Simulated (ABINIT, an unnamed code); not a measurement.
The system is LiBr, space group Fm-3m.

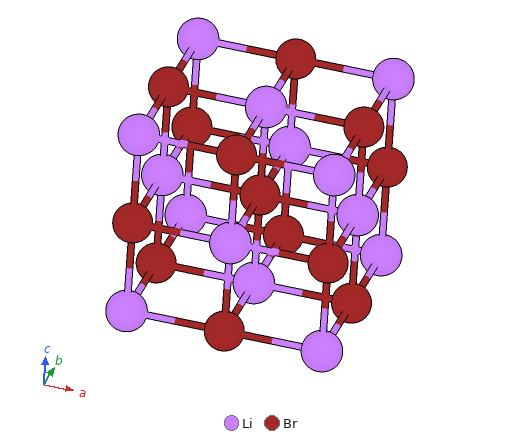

The structure (lithium purple, bromine red). Some periodic images of atoms are drawn too.

The structure is cubic, space group Fm-3m (No. 225). Conventional cell: a = 5.310 Å, b = 5.310 Å, c = 5.310 Å, α = 90.00°, β = 90.00°, γ = 90.00°. Nearest to Li lie 6 Br at 2.65 Å. Nearest to Br lie 6 Li at 2.65 Å. Farther neighbours and most contacts between anions are not listed.

```cif
data_structure
_symmetry_space_group_name_H-M 'P 1'
_symmetry_Int_Tables_number 1
_cell_length_a 3.7545
_cell_length_b 3.7545
_cell_length_c 3.7545
_cell_angle_alpha 60.000
_cell_angle_beta 60.000
_cell_angle_gamma 60.000
_cell_volume 37.42
loop_
_atom_site_label
_atom_site_type_symbol
_atom_site_fract_x
_atom_site_fract_y
_atom_site_fract_z
_atom_site_occupancy
Li1 Li 0.00000 0.00000 0.00000 1
Br2 Br 0.50000 0.50000 0.50000 1
```

Level of theory: DFT LDA, scalar-relativistic, plane waves, PseudoDojo norm-conserving pseudopotentials, in the unnamed code. Settings: cutoff 897.976 eV, 8×8×8 k-mesh, fixed occupations.

Q: Predict the static dielectric tensor (ions relaxed, fixed cell).

Cubic symmetry reduces a second-rank tensor to one number. Polar modes add to the electronic screening, so the static value lies above ε∞ (3.69 on average), here by 7.87. The static dielectric tensor (ions relaxed, fixed cell) is isotropic, 11.56.

Static dielectric tensor (ions relaxed, fixed cell):

```
11.56  0.00  0.00
 0.00 11.56  0.00
 0.00  0.00 11.56
```

Run time: 79 s on 2 threads of Intel Xeon at 2.70GHz, shared host (unnamed code, DFPT phonons and Raman tensors, LDA, LiBr, 2 atoms, k-mesh 8×8×8, cutoff 898 eV).

[Host names and launcher messages were left out of these logs when they were recorded.]

[Logs are printed without paths, hosts, clocks, repeated set-up lines and the standing remarks that a program may print on its own settings, such as how far it seeks lower states.]

[Hosts, paths, dates, database ids (printed as entryN), source tags and the programs' standing remarks are cut or masked in the printed files.]
